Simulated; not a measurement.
# Zr2Ti3C5: further runs on a relaxed guess, part 3 of 4

The task, for Zr2Ti3C5: see whether it has a gap, which orbitals make up the states near it and how charge is shared, tighten the relaxation, compute its phonons and see how the gap depends on the level of theory.

DFT PBE, scalar-relativistic, plane waves, PAW. The steps go on from the part before.

### Step 5. Phonons at the zone centre

File input.yaml:

```yaml
crystal:
  lattice:
    - [-1.5981028763, 1.5981028763, 11.1973327756]
    - [1.5981028763, -1.5981028763, 11.1973327756]
    - [1.5981028763, 1.5981028763, -11.1973327756]
  atoms:
    - { symbol: Zr, position: [0.1961519876, 0.1961519876, 0.0] }
    - { symbol: Zr, position: [0.8038480124, 0.8038480124, 0.0] }
    - { symbol: Ti, position: [0.5946539434, 0.5946539434, 0.0] }
    - { symbol: Ti, position: [0.4053460566, 0.4053460566, 0.0] }
    - { symbol: Ti, position: [0.0, 0.0, 0.0] }
    - { symbol: C, position: [0.695568953, 0.695568953, 0.0] }
    - { symbol: C, position: [0.304431047, 0.304431047, 0.0] }
    - { symbol: C, position: [0.9056739699, 0.9056739699, 0.0] }
    - { symbol: C, position: [0.5, 0.5, 0.0] }
    - { symbol: C, position: [0.0943260301, 0.0943260301, 0.0] }
basis:
  ecutwfc: 420
kpoints:
  mp_grid: { grid: [16, 16, 16] }
hamiltonian:
  xc: pbe
scf:
  occupations: { method: fermi_dirac, width: 0.15 }
output:
  eigenvalues: true
phonons:
  method: dfpt
  eigenvectors: true
```

Started as:

```console
$ dft run input.yaml --threads 4 --pin off --max-ram 8192MiB --backend cpu --events-out ev --progress --plain --runs-dir out
```

Output:

```text
Warning: RAYON_NUM_THREADS=4 ignored (pool sized by the plan → 4); use --threads N
band count auto-derived: 52 (N_el = 80.0; filled up to band 40; 50 by the electrons, moments and atoms)
zone centre: on kpoints.mp_grid the ground state, and the responses unless they are solved on pairs of k-points, stand on 621 of the mesh's 4096 k-points, reduced under 4 symmetry operations, with k and −k counted as one. Each operation leaves every solved displacement unchanged or reverses it
Engine: dft, x86_64-unknown-linux-gnu
Pseudopotentials: kind: paw
Pseudopotential: Zr, paw, valence charge 12, recommended cutoff 420 eV (normal), Zr.paw
Pseudopotential: Ti, paw, valence charge 12, recommended cutoff 420 eV (normal), Ti.paw
Pseudopotential: C, paw, valence charge 4, recommended cutoff 420 eV (normal), C.paw
Functional definition: PBE
  parameter kappa = 0.804
  parameter beta = 0.06672455060314922
  exchange = pbe_x(kappa = kappa, mu = beta*pi^2/3)
  correlation = pbe_c(beta = beta)
Crystal: 10 atoms, lattice volume = 114.389 Å³
Basis set: ecut = 420 eV, 2265 PW (Γ), exchange–correlation on 160×160×160 points (8 copies of the dense FFT grid, shifted against one another)
Bands: 52, of which v1, the nominal top of the filled ones, is band 40 counted from 1 (39 counted from 0)
Symmetry: 16 space group operations
k-points: 621 of 4096 (irreducible under 4 space group operations, time reversal used)
Non-local potential: Zr, projectors of the file, l = 0: 3, l = 1: 2, l = 2: 2, l = 3: 2
Non-local potential: Ti, projectors of the file, l = 0: 3, l = 1: 2, l = 2: 3, l = 3: 1
Non-local potential: C, projectors of the file, l = 0: 2, l = 1: 2, l = 2: 1
PAW form: soft (Blöchl's): semilocal exchange-correlation on the pseudo side does not see the compensation charge
PAW one-centre angular grid: Zr, 590 points (default); XC on 64 Gauss nodes
PAW one-centre angular grid: Ti, 590 points (default); XC on 64 Gauss nodes
PAW one-centre angular grid: C, 110 points (default); XC on 64 Gauss nodes
Initial density: superposition of atomic densities (neutral atoms: chi_scale 0, normalization atom), corrected by the library's trained network
Initial wavefunctions: pseudopotential atomic-orbital guess
Functional: x = pbe(κ = 0.804, μ = 0.2195149727645171), c = pbe(β = 0.06672455060314922)
SCF iter   1: F=—  HF=-17129.136232 eV  |F-HF|=—  |Δ(HF+E_count)|=         —  Δρ=4.58e-3  dr2=1.18e-1  ethr=1.77e-3  ⟨swp⟩=4.1  Hψ=115458  notcnv=0
preconditioner: auto → Kerker (q_TF=auto, 2.570 Å⁻¹)  [metal: Δε(μ)=0.000 eV  Ē_g=6.818 eV  σ=0.150 eV  W_gap=0.00  n_scr=32 (ndim 8)  ℏωp=22.0 eV  f_vac=0.000  D(μ)=1.68/eV (n_scr^D=4)]
SCF iter   2: F=—  HF=-17129.130477 eV  |F-HF|=—  |Δ(HF+E_count)|=   5.75e-3  Δρ=2.32e-3  dr2=5.01e-2  ethr=1.47e-4  ⟨swp⟩=1.0  Hψ=37260  notcnv=0
SCF iter   3: F=—  HF=-17129.127284 eV  |F-HF|=—  |Δ(HF+E_count)|=   3.19e-3  Δρ=5.63e-4  dr2=4.71e-3  ethr=6.27e-5  ⟨swp⟩=1.1  Hψ=32401  notcnv=0
SCF iter   4: F=—  HF=-17129.126944 eV  |F-HF|=—  |Δ(HF+E_count)|=   3.40e-4  Δρ=2.63e-4  dr2=3.69e-4  ethr=5.88e-6  ⟨swp⟩=1.2  Hψ=32560  notcnv=0
SCF iter   5: F=—  HF=-17129.126899 eV  |F-HF|=—  |Δ(HF+E_count)|=   4.48e-5  Δρ=7.78e-5  dr2=1.44e-5  ethr=4.62e-7  ⟨swp⟩=2.0  Hψ=38347  notcnv=0
SCF iter   6: F=—  HF=-17129.126897 eV  |F-HF|=—  |Δ(HF+E_count)|=   2.64e-6  Δρ=2.75e-5  dr2=1.40e-6  ethr=1.80e-8  ⟨swp⟩=2.0  Hψ=43681  notcnv=0
SCF iter   7: F=—  HF=-17129.126827 eV  |F-HF|=—  |Δ(HF+E_count)|=   6.91e-5  Δρ=5.08e-6  dr2=3.28e-8  ethr=1.75e-9  ⟨swp⟩=2.3  Hψ=41986  notcnv=0
SCF iter   8: F=—  HF=-17129.126827 eV  |F-HF|=—  |Δ(HF+E_count)|=   2.50e-9  Δρ=1.22e-6  dr2=2.53e-9  ethr=4.10e-11  ⟨swp⟩=2.0  Hψ=48028  notcnv=0
SCF iter   9: F=—  HF=-17129.126827 eV  |F-HF|=—  |Δ(HF+E_count)|=  1.24e-10  Δρ=2.79e-7  dr2=1.13e-10  ethr=3.16e-12  ⟨swp⟩=2.4  Hψ=47893  notcnv=0
SCF iter  10: F=—  HF=-17129.126827 eV  |F-HF|=—  |Δ(HF+E_count)|=  7.28e-12  Δρ=7.69e-8  dr2=1.51e-11  ethr=1.00e-12  ⟨swp⟩=5.7  Hψ=123730  notcnv=0
SCF iter  11: F=-17129.126827 eV  HF=-17129.126827 eV  |F-HF|=7.28e-12  |Δ(HF+E_count)|=    0.00e0  Δρ=1.93e-8  dr2=8.27e-13  ethr=1.00e-12  ⟨swp⟩=5.0  Hψ=113563  notcnv=0
the search or the solves at the SCF's close seem to have found levels that the self-consistency loop had missed (the run counts 2). By its estimate they hold under 1e-12 electrons; where the run keeps them, the occupations were computed again with them
SCF 1 converged in 11 iterations: F = -17129.126827 eV  dr2 = 8.27e-13
DFPT response loops at Γ: preconditioner auto → Kerker (q_TF=auto, 2.570 Å⁻¹) (partly filled bands, converged f_vac=0.000); β = 1.00, the filter's whole step (`scf.mixing.beta` (0.50) is not read by the response loops under this deck's `scf.mixing.preconditioner`; to damp them name `kerker` or `kerker_dos`, under which they read `scf.mixing.beta`, and type it under 1.00, their step now; both keys bind the ground state too); Broyden in place of MSR1
the response loops of the zone centre start from zero, take more passes and end by a threshold: the memory limit or budget leaves too little room for the subspace of the ground state's own states beside the solves, or none could be made (phonons.method)
```

Wall time 58 min (4 threads of Intel Xeon at 2.50GHz (Skylake/Cascade Lake), shared host).

Time ran out before the run ended; nothing from it is used below.

### Step 6. The same geometry with LDA

File input.yaml:

```yaml
crystal:
  lattice:
    - [-1.5978166119, 1.5978166119, 11.1975992546]
    - [1.5978166119, -1.5978166119, 11.1975992546]
    - [1.5978166119, 1.5978166119, -11.1975992546]
  atoms:
    - { symbol: Zr, position: [0.1961516439, 0.1961516439, 0.0] }
    - { symbol: Zr, position: [0.8038483561, 0.8038483561, 0.0] }
    - { symbol: Ti, position: [0.5946578485, 0.5946578485, 0.0] }
    - { symbol: Ti, position: [0.4053421515, 0.4053421515, 0.0] }
    - { symbol: Ti, position: [0.0, 0.0, 0.0] }
    - { symbol: C, position: [0.6955484598, 0.6955484598, 0.0] }
    - { symbol: C, position: [0.3044515402, 0.3044515402, 0.0] }
    - { symbol: C, position: [0.9056634579, 0.9056634579, 0.0] }
    - { symbol: C, position: [0.5, 0.5, 0.0] }
    - { symbol: C, position: [0.0943365421, 0.0943365421, 0.0] }
basis:
  ecutwfc: 420
kpoints:
  mp_grid: { grid: [16, 16, 16] }
  band_path:
    path:
      - [[0.0, 0.0, 0.0], [0.0, 0.0, 0.5], [0.25, 0.25, 0.25], [0.0, 0.5, 0.0], [0.0, 0.0, 0.0], [0.5, 0.5, -0.5], [0.25509031, 0.74490969, -0.25509031]]
      - [[-0.25509031, 0.25509031, 0.25509031], [0.0, 0.0, 0.0]]
      - [[0.0, 0.0, 0.5], [-0.01018062, 0.01018062, 0.5]]
      - [[0.5, 0.5, -0.01018062], [0.5, 0.5, -0.5]]
    npoints: 14
hamiltonian:
  xc: lda
scf:
  occupations: { method: gaussian, width: 0.1 }
  n_extra_bands: 25
output:
  forces: true
  stress: true
  eigenvalues: true
  populations: true
  dos: { projected: true, de: 0.02, nscf_kmesh: { grid: [20, 20, 20] } }
  bader: true
  write_density: true
  write_potential: true
  elf: true
  volumetric_format: npy
```

Started as:

```console
$ dft run input.yaml --threads 4 --pin off --max-ram 8192MiB --backend cpu --events-out ev --progress --plain --runs-dir out
```

Output:

```text
Warning: RAYON_NUM_THREADS=4 ignored (pool sized by the plan → 4); use --threads N
basis.fft_grid_basis auto: the FFT boxes are laid along the combinations [[1, -1, 0], [0, 1, 0], [1, 0, 1]] of the cell's own vectors, 4.519, 11.423 and 3.196 Å long. The dense box has 32×80×24 points. Along the cell's own vectors, as sized, it would have 80×80×80, 8.33 times as many. Of the 16 symmetry operations that the crystal satisfies within crystal.symmetry.tolerance (time reversal apart; of a slab, those that keep its plane) the dense box along the cell's own vectors carries 16, and the one as laid loses 14 of those. basis.fft_grid_basis: typed keeps the cell's own vectors: state it where this run's energies or levels are differenced outside the engine with another run's, or held beside a run that keeps those vectors. Those combinations have planes normal to reciprocal vector 3, as the cell's own vectors have. Each planar average written beside output.write_density, output.write_potential has a row for each plane of the box: 24. The volumetric files lie along those combinations, not along the cell's own vectors: a cube or XSF file states them, and fields.json those of NumPy files.
scf.n_extra_bands = 25 over 40 filled bands (N_el = 80.0): the run solves 65 bands
[... 5 set-up lines as earlier in the session ...]
Functional definition: SPW92
  exchange = slater_x
  correlation = pw_c
Crystal: 10 atoms, lattice volume = 114.351 Å³
Basis set: ecut = 420 eV, 2265 PW (Γ), FFT grids on a1−a2, a2, a1+a3
Bands: 65, of which v1, the nominal top of the filled ones, is band 40 counted from 1 (39 counted from 0)
[... 2 set-up lines as earlier in the session ...]
k-points: 349 of 4096
[... 4 set-up lines as earlier in the session ...]
PAW frozen core: Zr, regenerated for the run's functional, and the local potential with it (the file was generated under x = pbe(κ = 0.804, μ = 0.2195149727645171), c = pbe(β = 0.06672455060314922))
PAW frozen core: Ti, regenerated for the run's functional, and the local potential with it (the file was generated under x = pbe(κ = 0.804, μ = 0.2195149727645171), c = pbe(β = 0.06672455060314922))
PAW frozen core: C, regenerated for the run's functional, and the local potential with it (the file was generated under x = pbe(κ = 0.804, μ = 0.2195149727645171), c = pbe(β = 0.06672455060314922))
[... 5 set-up lines as earlier in the session ...]
Functional: x = slater, c = lda
SCF iter   1: F=—  HF=-16729.168561 eV  |F-HF|=—  |Δ(HF+E_count)|=         —  Δρ=1.04e-2  dr2=2.96e-1  ethr=1.77e-3  ⟨swp⟩=5.0  Hψ=82918  notcnv=0  defer=1024
preconditioner: auto → Kerker (q_TF=auto, 2.571 Å⁻¹)  [metal: Δε(μ)=0.001 eV  Ē_g=8.629 eV  σ=0.100 eV  W_gap=0.00  n_scr=32 (ndim 8)  ℏωp=22.0 eV  f_vac=0.000  D(μ)=1.67/eV (n_scr^D=4)]
SCF iter   2: F=—  HF=-16729.147840 eV  |F-HF|=—  |Δ(HF+E_count)|=   2.07e-2  Δρ=6.28e-3  dr2=1.34e-1  ethr=3.70e-4  ⟨swp⟩=1.0  Hψ=26175  notcnv=0  defer=1578
SCF iter   3: F=—  HF=-16729.134321 eV  |F-HF|=—  |Δ(HF+E_count)|=   1.35e-2  Δρ=7.42e-4  dr2=7.36e-3  ethr=1.67e-4  ⟨swp⟩=2.0  Hψ=19334  notcnv=0  defer=1578
SCF iter   4: F=—  HF=-16729.133699 eV  |F-HF|=—  |Δ(HF+E_count)|=   6.21e-4  Δρ=2.75e-4  dr2=4.19e-4  ethr=9.21e-6  ⟨swp⟩=1.4  Hψ=17167  notcnv=0  defer=1578
SCF iter   5: F=—  HF=-16729.133649 eV  |F-HF|=—  |Δ(HF+E_count)|=   5.08e-5  Δρ=6.99e-5  dr2=4.01e-5  ethr=5.23e-7  ⟨swp⟩=1.6  Hψ=17304  notcnv=0  defer=1578
SCF iter   6: F=—  HF=-16729.133646 eV  |F-HF|=—  |Δ(HF+E_count)|=   2.86e-6  Δρ=1.63e-5  dr2=5.08e-7  ethr=5.02e-8  ⟨swp⟩=1.2  Hψ=22523  notcnv=0  defer=1769
SCF iter   7: F=-16729.133646 eV  HF=-16729.133646 eV  |F-HF|=1.51e-8  |Δ(HF+E_count)|=   9.23e-8  Δρ=4.17e-6  dr2=2.41e-8  ethr=1.25e-10  ⟨swp⟩=13.4  Hψ=139426  notcnv=0
SCF 1 converged in 7 iterations: F = -16729.133646 eV  dr2 = 2.41e-8
NSCF: frozen V_eff on 130 k-points
NSCF: frozen V_eff on 641 k-points
SCF converged after 7 iterations
Free energy (F): -16729.133646 eV
Harris-Foulkes:  -16729.133646 eV  (|F-HF|=1.51e-8)
Internal energy: -16729.125654 eV  (E = F + TS)
E sigma→0 (E₀):  -16729.129650 eV
Entropy (-TS):   -0.007992 eV (-0.799 meV/atom)
Fermi energy:    14.230251 eV
--- Per-component energies (eV) ---
  E_band       = -459.543509
  E_kinetic    = 1928.256932
  E_local      = -3716.015756  (includes V_loc(G=0)·N_el)
  E_nonlocal   = 330.214707
  E_hartree    = 1379.277003
  E_xc         = -856.992055
  E_vxc        = -1052.518375  (∫ρ·V_xc dr)
  E_paw        = -9145.761449  (= ΣΔE_a)
  E_vpaw       = -708.033268  (= ΣTr[D̂ρ^β])
  E_aug_tail   = 0.000402  (compensation charges beyond the density's cutoff)
  E_ewald      = -6650.138252
  E_core_change = 2.032815  (= ΣΔE_core)
  E_smearing   = -0.007992  (= −TS)
  E_closure    = -0.000000  (closes the sum)
  Σ components = -16729.133646   (vs F -16729.133646, Δ=0.00e0)
--- Forces (eV/Å), atoms counted from 1 ---
  atom   1  Zr     0.00000000    -0.00000000    -0.04282072
  atom   2  Zr     0.00000000    -0.00000000     0.04282072
  atom   3  Ti    -0.00000000     0.00000000    -0.05346063
  atom   4  Ti     0.00000000     0.00000000     0.05346063
  atom   5  Ti     0.00000000    -0.00000000     0.00000000
  atom   6  C      0.00000000     0.00000000    -0.02824403
  atom   7  C      0.00000000     0.00000000     0.02824403
  atom   8  C      0.00000000     0.00000000     0.04994150
  atom   9  C     -0.00000000     0.00000000     0.00000000
  atom  10  C      0.00000000     0.00000000    -0.04994150
  max |Σ_I F_I| component: 4.34e-19 eV/Å
--- Stress (GPa, compression-positive) ---
      -11.078746       0.000000       0.000000
        0.000000     -11.078746      -0.000000
       -0.000000      -0.000000     -11.358120
  P = ⅓ Tr σ = -11.1719 GPa (-111.719 kbar)
--- Band table (eV; the first three rows and the last of 349) ---
  k-point 0: bands = ["-41.9411", "-41.9278", "-41.8569", "-33.4028", "-33.3270", "-18.5780", "-18.4815", "-18.4735", "-18.4735", "-18.4313", "-18.4313", "-18.3487", "-18.3487", "-18.3130", "-11.8755", "-11.4446", "-11.3770", "-11.3770", "-11.2360", "-11.2360", "2.5142", "3.5612", "3.5891", "4.1718", "4.6094", "10.9699", "11.2009", "11.4441", "11.5328", "12.6173", "12.8101", "13.6259", "13.6259", "13.6609", "13.6609", "13.9604", "14.0171", "14.0363", "14.0363", "14.3311", "14.3311", "15.0220", "15.0612", "15.0612", "15.5084", "15.5223", "15.5223", "15.7169", "16.0835", "16.1176", "16.5221", "17.4692", "17.4692", "17.7256", "17.7256", "17.9847", "18.1650", "18.1650", "18.6649", "19.2817", "19.7727", "19.7727", "20.0624", "20.7942", "22.5298"]
  k-point 1: bands = ["-41.9391", "-41.9267", "-41.8566", "-33.3971", "-33.3240", "-18.5757", "-18.5021", "-18.4802", "-18.4596", "-18.4405", "-18.4368", "-18.3530", "-18.3529", "-18.3096", "-11.8670", "-11.4837", "-11.4006", "-11.3593", "-11.2654", "-11.2558", "2.6261", "3.6836", "3.6968", "4.2743", "4.6779", "10.9549", "11.1367", "11.3843", "11.4521", "12.4200", "12.4432", "13.1812", "13.2036", "13.2567", "13.2836", "13.5534", "13.7668", "14.2753", "14.2761", "14.4743", "14.5857", "14.6162", "14.6604", "14.7636", "15.0959", "15.9491", "15.9741", "16.0347", "16.3666", "16.4815", "16.9890", "17.4722", "17.6329", "17.7049", "17.7323", "18.0856", "18.2020", "18.7129", "19.2840", "19.6250", "19.7267", "19.7661", "20.2174", "21.0262", "22.6239"]
  k-point 2: bands = ["-41.9336", "-41.9235", "-41.8558", "-33.3806", "-33.3156", "-18.5706", "-18.5258", "-18.4991", "-18.4597", "-18.4592", "-18.4525", "-18.3655", "-18.3602", "-18.3052", "-11.8450", "-11.5555", "-11.4675", "-11.3464", "-11.3437", "-11.3122", "2.9371", "3.9908", "4.0223", "4.5523", "4.8579", "10.9046", "10.9416", "11.2012", "11.2035", "11.9202", "12.0902", "12.4693", "12.5495", "12.6598", "12.6833", "12.6939", "12.7111", "12.8898", "14.1930", "14.2174", "14.4966", "15.0303", "15.1901", "15.4839", "15.7873", "16.1027", "16.4217", "16.7223", "16.8418", "16.8968", "17.5149", "17.7100", "17.7464", "17.7544", "17.9223", "18.2619", "18.5882", "19.4389", "19.6071", "19.8466", "20.0065", "20.4728", "20.5274", "21.7832", "22.8794"]
  k-point 348: bands = ["-41.9411", "-41.9278", "-41.8569", "-33.4028", "-33.3270", "-18.5780", "-18.4814", "-18.4735", "-18.4735", "-18.4313", "-18.4313", "-18.3487", "-18.3487", "-18.3130", "-11.8754", "-11.4447", "-11.3770", "-11.3770", "-11.2360", "-11.2360", "2.7038", "2.9678", "4.0075", "4.2775", "4.5170", "10.6397", "10.6949", "11.5742", "12.5096", "13.2363", "13.2664", "13.3735", "13.4210", "13.6126", "13.6126", "13.6663", "13.6663", "14.2400", "14.2400", "14.2756", "14.2756", "14.5912", "14.5912", "14.6366", "14.7759", "15.7197", "16.0753", "16.2101", "16.2101", "16.5293", "16.9179", "16.9179", "17.5389", "17.6997", "17.6997", "17.9809", "18.3425", "18.3425", "18.6670", "18.7119", "19.8302", "19.8302", "20.0288", "20.9988", "22.2890"]
--- Löwdin populations: 10 sites ---
  site symbol       q [e]
     0     Zr     11.3291
     1     Zr     11.3291
     2     Ti     11.1427
     3     Ti     11.1427
     4     Ti     11.1572
     5      C      4.6844
     6      C      4.6844
     7      C      4.7593
     8      C      4.7759
     9      C      4.7593
  spilling = 0.002951 (of n_electrons = 80.000000)
--- Bader charges: 10 sites ---
  site symbol  charge [e]  shift [e]
     0     Zr      1.8084     0.0012
     1     Zr      1.8083     0.0012
     2     Ti      1.6217     0.0007
     3     Ti      1.6217     0.0007
     4     Ti      1.6372     0.0007
     5      C     -1.7629     0.0011
     6      C     -1.7629     0.0011
     7      C     -1.6666     0.0008
     8      C     -1.6382     0.0007
     9      C     -1.6666     0.0008
  estimated error of the sums over rays = 6.8e-4 e
```

It took 3.8 min on 4 threads of Intel Xeon at 2.50GHz (Skylake/Cascade Lake), shared host; peak memory 3 GiB.

Per atom:

```csv
atom,Löwdin electrons,Bader charge (e),Bader volume (Å³)
Zr1,11.33,+1.81,11.4
Zr2,11.33,+1.81,11.4
Ti3,11.14,+1.62,8.8
Ti4,11.14,+1.62,8.8
Ti5,11.16,+1.64,8.6
C6,4.68,-1.76,12.9
C7,4.68,-1.76,12.9
C8,4.76,-1.67,13.2
C9,4.78,-1.64,13.0
C10,4.76,-1.67,13.2
```

The Löwdin counts miss 0.24 of the 80 electrons, which the atomic orbitals do not span, so they are no charges.

From bands.tsv, the levels nearest the Fermi level at the path's corners, in eV from the Fermi level:

```
point  band 37  band 38  band 39  band 40  band 41  band 42  band 43  band 44
    Γ    -0.21    -0.19    -0.19     0.10     0.10     0.79     0.83     0.83
    X    -1.64    -1.20    -1.10     0.02     0.17     0.87     1.02     2.26
    P    -1.71    -1.71    -0.46    -0.27     0.39     0.39     1.64     1.64
    N    -2.46    -2.43    -2.40    -2.27     1.96     2.25     2.41     2.45
    Γ    -0.21    -0.19    -0.19     0.10     0.10     0.79     0.83     0.83
    M    -0.56     0.01     0.01     0.04     0.04     0.36     0.36     0.41
    S    -2.44    -2.42    -2.39    -2.29     1.97     2.26     2.42     2.43
   S0    -2.44    -2.42    -2.39    -2.29     1.97     2.26     2.42     2.43
    Γ    -0.21    -0.19    -0.19     0.10     0.10     0.79     0.83     0.83
    X    -1.64    -1.20    -1.10     0.02     0.17     0.87     1.02     2.26
    R    -1.64    -1.20    -1.10     0.03     0.15     0.87     1.02     2.26
    G    -1.64    -1.20    -1.10     0.03     0.15     0.87     1.02     2.26
    M    -0.56     0.01     0.01     0.04     0.04     0.36     0.36     0.41
```

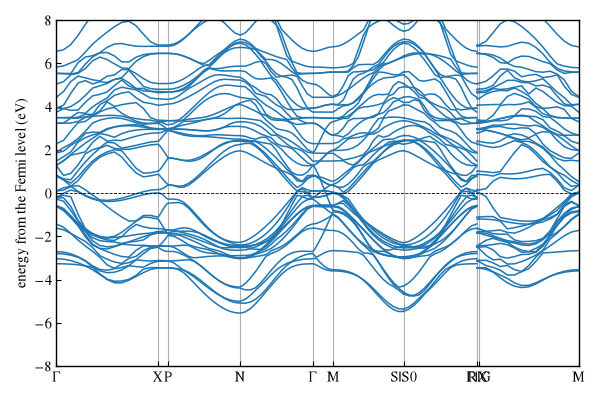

Bands along the path. Deeper bands lie below the window drawn.

Counts of states by energy window (eV from the Fermi level), total and by projection:

```csv
from,to,total,Zr 4d,Ti 3d,C 2p
-8,-7,0.00,0.00,0.00,0.00
-7,-6,0.00,0.00,0.00,0.00
-6,-5,0.45,0.08,0.07,0.21
-5,-4,3.35,0.54,0.59,1.69
-4,-3,5.14,0.71,0.85,2.98
-3,-2,12.65,2.14,3.37,6.62
-2,-1,6.29,1.08,1.91,3.09
-1,0,2.11,0.30,0.55,1.20
0,1,2.36,0.35,1.08,0.85
1,2,4.75,0.74,3.03,0.84
2,3,9.43,1.01,7.03,1.09
3,4,8.05,1.53,4.52,1.65
4,5,6.36,2.53,2.01,1.27
5,6,7.62,3.03,1.92,1.88
```

A further 50 or so states lie below the table's range.

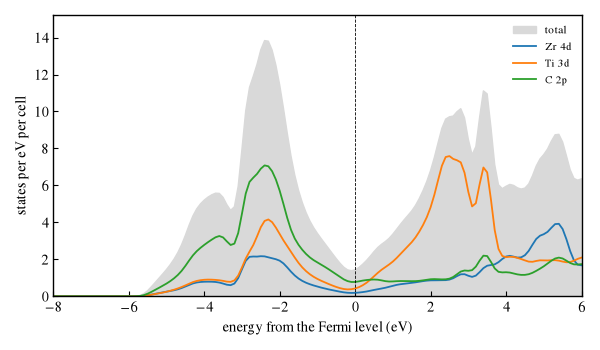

Total and projected density of states, smoothed over about 0.40 eV.

The maps below are laid out on this run's own conventional cell (a, b, c = 3.196, 3.196, 22.395 Å).

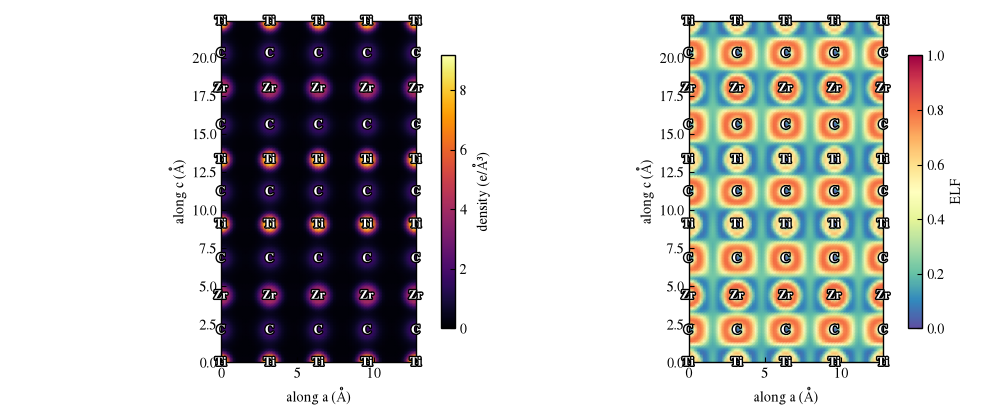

Density (left) and ELF (right) in a lattice plane of the grid's cell (edges 3.20 and 22.40 Å, at 0.000 of the third edge), which holds Zr and Ti and C. Only atoms in the plane are labelled; the density scale stops at 9.16 e/Å³. Both are smooth fields of the valence electrons: close to the nuclei they are not physical.

Outside the cores ELF peaks at 0.81 in the shell around C, 0.7 Å from C; 0.80 beside C, off the lines to its neighbours, 0.8 Å from C.

[end of part 3 of 4]
